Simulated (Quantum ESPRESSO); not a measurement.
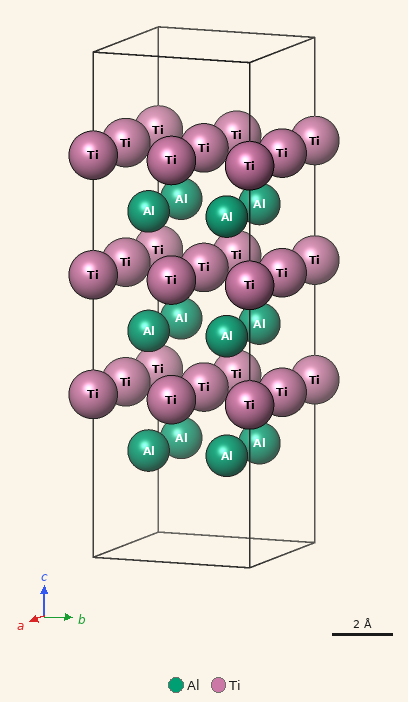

*The input geometry (spheres-only view of the 2 × 2 repeat of the cell, with the vacuum cut short, seen slightly off an axis). An atom can appear more than once, as a periodic image.*

TiAl: workfunction calculation (part 1 of 3)

The run: workfunction calculation of TiAl (slab, 6 atoms in the cell). Method and program: Kohn-Sham DFT of a periodic cell, rev-vdW-DF2, SG15 PBE 1.2, no spin polarisation (Quantum ESPRESSO 7.5).

The structure derives from an entry of the Crystallography Open Database.

Log:
```
This program is part of the open-source Quantum ESPRESSO suite
     for quantum simulation of materials; please cite
         "P. Giannozzi et al., J. Phys.:Condens. Matter 21 395502 (2009);
         "P. Giannozzi et al., J. Phys.:Condens. Matter 29 465901 (2017);
         "P. Giannozzi et al., J. Chem. Phys. 152 154105 (2020);
          URL
     in publications or presentations arising from this work. More details at

     Presently no symmetry can be used with electric field

     IMPORTANT: XC functional enforced from input :
     Exchange-correlation= VDW-DF2-B86R
                           (   1   4  26   0   2   0   0)
     Any further DFT definition will be discarded
     Please, verify this is what you really want

     K-points division:     npool     =       2
     Subspace diagonalization in iterative solution of the eigenvalue problem:
     a serial algorithm will be used

     G-vector sticks info
     --------------------
     sticks:   dense  smooth     PW     G-vecs:    dense   smooth      PW
     Sum         681     681    193               119751   119751   18869

     Using Slab Decomposition

     bravais-lattice index     =            0
     lattice parameter (alat)  =       8.0000  a.u.
     unit-cell volume          =    1366.1747 (a.u.)^3
     number of atoms/cell      =            6
     number of atomic types    =            2
     number of electrons       =        69.00
     number of Kohn-Sham states=           46
     kinetic-energy cutoff     =      75.0000  Ry
     charge density cutoff     =     300.0000  Ry
     scf convergence threshold =      6.0E-09
     mixing beta               =       0.3000
     number of iterations used =            8  local-TF  mixing
     Exchange-correlation= VDW-DF2-B86R
                           (   1   4  26   0   2   0   0)

     celldm(1)=   8.000000  celldm(2)=   0.000000  celldm(3)=   0.000000
     celldm(4)=   0.000000  celldm(5)=   0.000000  celldm(6)=   0.000000

     crystal axes: (cart. coord. in units of alat)
               a(1) = (   0.670215   0.000000   0.000000 )
               a(2) = (   0.000000   0.670215   0.000000 )
               a(3) = (   0.000000   0.000000   5.940295 )

     reciprocal axes: (cart. coord. in units 2 pi/alat)
               b(1) = (  1.492059  0.000000  0.000000 )
               b(2) = (  0.000000  1.492059  0.000000 )
               b(3) = (  0.000000  0.000000  0.168342 )

     PseudoPot. # 1 for Al read from file:
     Al_ONCV_PBE-1.2.upf
     Pseudo is Norm-conserving, Zval = 11.0
     Generated using ONCVPSP code by D. R. Hamann
     Using radial grid of  602 points,  4 beta functions with:
                l(1) =   0
                l(2) =   0
                l(3) =   1
                l(4) =   1

     PseudoPot. # 2 for Ti read from file:
     Ti_ONCV_PBE-1.2.upf
     Pseudo is Norm-conserving, Zval = 12.0
     Generated using ONCVPSP code by D. R. Hamann
     Using radial grid of  602 points,  6 beta functions with:
                l(1) =   0
                l(2) =   0
                l(3) =   1
                l(4) =   1
                l(5) =   2
                l(6) =   2

     atomic species   valence    mass     pseudopotential
     Al               11.00    26.98150     Al( 1.00)
     Ti               12.00    47.86700     Ti( 1.00)

     No symmetry found

   Cartesian axes

     site n.     atom                  positions (alat units)
         1        Al     tau(   1) = (   0.3351075   0.3351075   1.7716182  )
         2        Ti     tau(   2) = (   0.0000000   0.0000000   2.2510299  )
         3        Al     tau(   3) = (   0.3351075   0.3351075   2.7304417  )
         4        Ti     tau(   4) = (   0.0000000   0.0000000   3.2098534  )
         5        Al     tau(   5) = (   0.3351075   0.3351075   3.6892651  )
         6        Ti     tau(   6) = (   0.0000000   0.0000000   4.1686768  )

     number of k points=    25  Fermi-Dirac smearing, width (Ry)=  0.0037
                       cart. coord. in units 2pi/alat
        k(    1) = (   0.0000000   0.0000000   0.0000000), wk =   0.0408163
        k(    2) = (   0.0000000   0.2131512   0.0000000), wk =   0.0816327
        k(    3) = (   0.0000000   0.4263024   0.0000000), wk =   0.0816327
        k(    4) = (   0.0000000   0.6394537   0.0000000), wk =   0.0816327
        k(    5) = (   0.2131512   0.0000000   0.0000000), wk =   0.0816327
        k(    6) = (   0.2131512   0.2131512   0.0000000), wk =   0.0816327
        k(    7) = (   0.2131512   0.4263024   0.0000000), wk =   0.0816327
        k(    8) = (   0.2131512   0.6394537   0.0000000), wk =   0.0816327
        k(    9) = (   0.2131512  -0.6394537   0.0000000), wk =   0.0816327
        k(   10) = (   0.2131512  -0.4263024   0.0000000), wk =   0.0816327
        k(   11) = (   0.2131512  -0.2131512   0.0000000), wk =   0.0816327
        k(   12) = (   0.4263024   0.0000000   0.0000000), wk =   0.0816327
        k(   13) = (   0.4263024   0.2131512   0.0000000), wk =   0.0816327
        k(   14) = (   0.4263024   0.4263024   0.0000000), wk =   0.0816327
        k(   15) = (   0.4263024   0.6394537   0.0000000), wk =   0.0816327
        k(   16) = (   0.4263024  -0.6394537   0.0000000), wk =   0.0816327
        k(   17) = (   0.4263024  -0.4263024   0.0000000), wk =   0.0816327
        k(   18) = (   0.4263024  -0.2131512   0.0000000), wk =   0.0816327
        k(   19) = (   0.6394537   0.0000000   0.0000000), wk =   0.0816327
        k(   20) = (   0.6394537   0.2131512   0.0000000), wk =   0.0816327
        k(   21) = (   0.6394537   0.4263024   0.0000000), wk =   0.0816327
        k(   22) = (   0.6394537   0.6394537   0.0000000), wk =   0.0816327
        k(   23) = (   0.6394537  -0.6394537   0.0000000), wk =   0.0816327
        k(   24) = (   0.6394537  -0.4263024   0.0000000), wk =   0.0816327
        k(   25) = (   0.6394537  -0.2131512   0.0000000), wk =   0.0816327

     Dense  grid:   119751 G-vectors     FFT dimensions: (  30,  30, 270)

     Initial potential from superposition of free atoms

     starting charge      68.4262, renormalised to      69.0000

     negative rho (up, down):  5.835E-04 0.000E+00

     %%%%%%%%%%%%%%%%%%%%%%%%%%%%%%%%%%%%%%%%%%%%%%%%%%%%%%%%%%%%%%%%%%%%%%%%
     %                                                                      %
     % You are using vdW-DF, which was implemented by the Thonhauser group. %
     % Please cite the following two papers that made this development      %
     % possible and the two reviews that describe the various versions:     %
     %                                                                      %
     %   T. Thonhauser et al., PRL 115, 136402 (2015).                      %
     %   T. Thonhauser et al., PRB 76, 125112 (2007).                       %
     %   K. Berland et al., Rep. Prog. Phys. 78, 066501 (2015).             %
     %   D.C. Langreth et al., J. Phys.: Condens. Matter 21, 084203 (2009). %
     %                                                                      %
     % If you are calculating stress with vdW-DF, please also cite:         %
     %                                                                      %
     %   R. Sabatini et al., J. Phys.: Condens. Matter 24, 424209 (2012).   %
     %                                                                      %
     %%%%%%%%%%%%%%%%%%%%%%%%%%%%%%%%%%%%%%%%%%%%%%%%%%%%%%%%%%%%%%%%%%%%%%%%

     %%%%%%%%%%%%%%%%%%%%%%%%%%%%%%%%%%%%%%%%%%%%%%%%%%%%%%%%%%%%%%%%%%%%%%%%
     %                                                                      %
     %  vdW-DF NEWS:                                                        %
     %                                                                      %
     %  * vdW-DF3 is now available. DOI: 10.1021/acs.jctc.0c00471           %
     %    use with input_dft = 'vdW-DF3-opt1' or 'vdW-DF3-opt2'             %
     %                                                                      %
     %  * Unscreened and range-separated hybrid vdW-DF-cx functionals       %
     %    DOI: 10.1063/1.4986522 and 10.1088/1361-648X/ac2ad2               %
     %    use with input_dft = 'vdW-DF-cx0'    and 'vdW-DF-ahcx'            %
     %  * Unscreened and range-separated hybrid vdW-DF2-b86r functionals    %
     %    DOI: 10.1063/1.4986522 and DOI: 10.1103/PhysRevX.12.041003        %
     %    use with input_dft = 'vdW-DF2-br0' and 'vdW-DF2-ahbr'             %
     %                                                                      %
     %%%%%%%%%%%%%%%%%%%%%%%%%%%%%%%%%%%%%%%%%%%%%%%%%%%%%%%%%%%%%%%%%%%%%%%%

     Adding external electric field

     Computed dipole along edir(3) :
        Dipole                0.1154 Ry au,          0.2933 Debye
        Dipole field          0.0011 Ry au,

        Potential amp.       -0.0969 Ry
        Total length         45.6310 bohr

     Starting wfcs are random

     Self-consistent Calculation

     iteration #  1     ecut=    75.00 Ry     beta= 0.30
     Davidson diagonalization with overlap
     ethr =  1.00E-02,  avg # of iterations = 14.2

     negative rho (up, down):  5.724E-08 0.000E+00

     Adding external electric field

     Computed dipole along edir(3) :
        Dipole                0.1038 Ry au,          0.2639 Debye
        Dipole field          0.0010 Ry au,

        Potential amp.       -0.0872 Ry
        Total length         45.6310 bohr

     total energy              =    -761.48523793 Ry
     estimated scf accuracy    <       2.78874310 Ry

     iteration #  2     ecut=    75.00 Ry     beta= 0.30
     Davidson diagonalization with overlap
     ethr =  4.04E-03,  avg # of iterations =  1.0

     Adding external electric field

     Computed dipole along edir(3) :
        Dipole                0.0777 Ry au,          0.1975 Debye
        Dipole field          0.0007 Ry au,

        Potential amp.       -0.0652 Ry
        Total length         45.6310 bohr

     total energy              =    -761.39017597 Ry
     estimated scf accuracy    <       1.44668678 Ry

     iteration #  3     ecut=    75.00 Ry     beta= 0.30
     Davidson diagonalization with overlap
     ethr =  2.10E-03,  avg # of iterations =  1.2

     Adding external electric field

     Computed dipole along edir(3) :
        Dipole                0.0599 Ry au,          0.1523 Debye
        Dipole field          0.0006 Ry au,

        Potential amp.       -0.0503 Ry
        Total length         45.6310 bohr

     total energy              =    -761.42324786 Ry
     estimated scf accuracy    <       0.47572182 Ry

     iteration #  4     ecut=    75.00 Ry     beta= 0.30
     Davidson diagonalization with overlap
     ethr =  6.89E-04,  avg # of iterations =  3.4

     Adding external electric field

     Computed dipole along edir(3) :
        Dipole                0.0503 Ry au,          0.1280 Debye
        Dipole field          0.0005 Ry au,

        Potential amp.       -0.0423 Ry
        Total length         45.6310 bohr

     total energy              =    -761.43933223 Ry
     estimated scf accuracy    <       0.02806527 Ry

     iteration #  5     ecut=    75.00 Ry     beta= 0.30
     Davidson diagonalization with overlap
     ethr =  4.07E-05,  avg # of iterations =  9.4

     Adding external electric field

     Computed dipole along edir(3) :
        Dipole                0.0489 Ry au,          0.1242 Debye
        Dipole field          0.0004 Ry au,

        Potential amp.       -0.0410 Ry
        Total length         45.6310 bohr

     total energy              =    -761.44689556 Ry
     estimated scf accuracy    <       0.07180633 Ry

     iteration #  6     ecut=    75.00 Ry     beta= 0.30
     Davidson diagonalization with overlap
     ethr =  4.07E-05,  avg # of iterations =  1.0

     Adding external electric field

     Computed dipole along edir(3) :
        Dipole                0.0277 Ry au,          0.0703 Debye
        Dipole field          0.0003 Ry au,

        Potential amp.       -0.0232 Ry
        Total length         45.6310 bohr

     total energy              =    -761.44272183 Ry
     estimated scf accuracy    <       0.05474581 Ry

     iteration #  7     ecut=    75.00 Ry     beta= 0.30
     Davidson diagonalization with overlap
     ethr =  4.07E-05,  avg # of iterations =  2.4

     Adding external electric field

     Computed dipole along edir(3) :
        Dipole                0.0185 Ry au,          0.0470 Debye
        Dipole field          0.0002 Ry au,

        Potential amp.       -0.0155 Ry
        Total length         45.6310 bohr

     total energy              =    -761.44463474 Ry
     estimated scf accuracy    <       0.01265609 Ry

     iteration #  8     ecut=    75.00 Ry     beta= 0.30
     Davidson diagonalization with overlap
     ethr =  1.83E-05,  avg # of iterations =  1.0

     Adding external electric field

     Computed dipole along edir(3) :
        Dipole                0.0062 Ry au,          0.0157 Debye
        Dipole field          0.0001 Ry au,

        Potential amp.       -0.0052 Ry
        Total length         45.6310 bohr

     total energy              =    -761.44378185 Ry
     estimated scf accuracy    <       0.02583027 Ry

     iteration #  9     ecut=    75.00 Ry     beta= 0.30
     Davidson diagonalization with overlap
     ethr =  1.83E-05,  avg # of iterations =  2.0

     Adding external electric field

     Computed dipole along edir(3) :
        Dipole               -0.0066 Ry au,         -0.0167 Debye
        Dipole field         -0.0001 Ry au,

        Potential amp.        0.0055 Ry
        Total length         45.6310 bohr

     total energy              =    -761.44406161 Ry
     estimated scf accuracy    <       0.00556371 Ry

     iteration # 10     ecut=    75.00 Ry     beta= 0.30
     Davidson diagonalization with overlap
     ethr =  8.06E-06,  avg # of iterations =  1.3

     Adding external electric field

     Computed dipole along edir(3) :
        Dipole               -0.0239 Ry au,         -0.0609 Debye
        Dipole field         -0.0002 Ry au,

        Potential amp.        0.0201 Ry
        Total length         45.6310 bohr

     total energy              =    -761.44221125 Ry
     estimated scf accuracy    <       0.01048548 Ry

     iteration # 11     ecut=    75.00 Ry     beta= 0.30
     Davidson diagonalization with overlap
     ethr =  8.06E-06,  avg # of iterations =  5.9

     Adding external electric field

     Computed dipole along edir(3) :
        Dipole               -0.0274 Ry au,         -0.0697 Debye
        Dipole field         -0.0003 Ry au,

        Potential amp.        0.0230 Ry
        Total length         45.6310 bohr

     total energy              =    -761.44284403 Ry
     estimated scf accuracy    <       0.00205970 Ry

     iteration # 12     ecut=    75.00 Ry     beta= 0.30
     Davidson diagonalization with overlap
     ethr =  2.99E-06,  avg # of iterations =  6.1

     Adding external electric field

     Computed dipole along edir(3) :
        Dipole               -0.0271 Ry au,         -0.0689 Debye
        Dipole field         -0.0002 Ry au,

        Potential amp.        0.0228 Ry
        Total length         45.6310 bohr

     total energy              =    -761.44332137 Ry
     estimated scf accuracy    <       0.00016680 Ry

     iteration # 13     ecut=    75.00 Ry     beta= 0.30
     Davidson diagonalization with overlap
     c_bands:  1 eigenvalues not converged
     c_bands:  1 eigenvalues not converged
     c_bands:  1 eigenvalues not converged
     ethr =  2.42E-07,  avg # of iterations =  7.8

     Adding external electric field

     Computed dipole along edir(3) :
        Dipole               -0.0295 Ry au,         -0.0749 Debye
        Dipole field         -0.0003 Ry au,

        Potential amp.        0.0248 Ry
        Total length         45.6310 bohr

     total energy              =    -761.44335049 Ry
     estimated scf accuracy    <       0.00032149 Ry

     iteration # 14     ecut=    75.00 Ry     beta= 0.30
     Davidson diagonalization with overlap
     ethr =  2.42E-07,  avg # of iterations =  4.8

     Adding external electric field

     Computed dipole along edir(3) :
        Dipole               -0.0278 Ry au,         -0.0706 Debye
        Dipole field         -0.0003 Ry au,

        Potential amp.        0.0233 Ry
        Total length         45.6310 bohr

     total energy              =    -761.44332278 Ry
     estimated scf accuracy    <       0.00016358 Ry

     iteration # 15     ecut=    75.00 Ry     beta= 0.30
     Davidson diagonalization with overlap
     ethr =  2.37E-07,  avg # of iterations =  2.8

     Adding external electric field

     Computed dipole along edir(3) :
        Dipole               -0.0343 Ry au,         -0.0871 Debye
        Dipole field         -0.0003 Ry au,

        Potential amp.        0.0288 Ry
        Total length         45.6310 bohr

     total energy              =    -761.44354761 Ry
     estimated scf accuracy    <       0.00020353 Ry

     iteration # 16     ecut=    75.00 Ry     beta= 0.30
     Davidson diagonalization with overlap
     ethr =  2.37E-07,  avg # of iterations =  4.5

     Adding external electric field

     Computed dipole along edir(3) :
        Dipole               -0.0218 Ry au,         -0.0554 Debye
        Dipole field         -0.0002 Ry au,

        Potential amp.        0.0183 Ry
        Total length         45.6310 bohr

     total energy              =    -761.44298899 Ry
     estimated scf accuracy    <       0.00034117 Ry

     iteration # 17     ecut=    75.00 Ry     beta= 0.30
     Davidson diagonalization with overlap
     ethr =  2.37E-07,  avg # of iterations =  8.4

     Adding external electric field

     Computed dipole along edir(3) :
        Dipole               -0.0265 Ry au,         -0.0672 Debye
        Dipole field         -0.0002 Ry au,

        Potential amp.        0.0222 Ry
        Total length         45.6310 bohr

     total energy              =    -761.44213372 Ry
     estimated scf accuracy    <       0.00024057 Ry

     iteration # 18     ecut=    75.00 Ry     beta= 0.30
     Davidson diagonalization with overlap
     ethr =  2.37E-07,  avg # of iterations =  9.3

     Adding external electric field

     Computed dipole along edir(3) :
        Dipole               -0.0253 Ry au,         -0.0643 Debye
        Dipole field         -0.0002 Ry au,

        Potential amp.        0.0212 Ry
        Total length         45.6310 bohr

     total energy              =    -761.44390681 Ry
     estimated scf accuracy    <       0.00532479 Ry

     iteration # 19     ecut=    75.00 Ry     beta= 0.30
     Davidson diagonalization with overlap
     ethr =  2.37E-07,  avg # of iterations =  2.9

     Adding external electric field

     Computed dipole along edir(3) :
        Dipole               -0.0217 Ry au,         -0.0553 Debye
        Dipole field         -0.0002 Ry au,
```

Timing: the Quantum ESPRESSO run behind this took 13 min (wall time) on 2 MPI ranks of Arm Neoverse V1. The host was shared with other jobs.
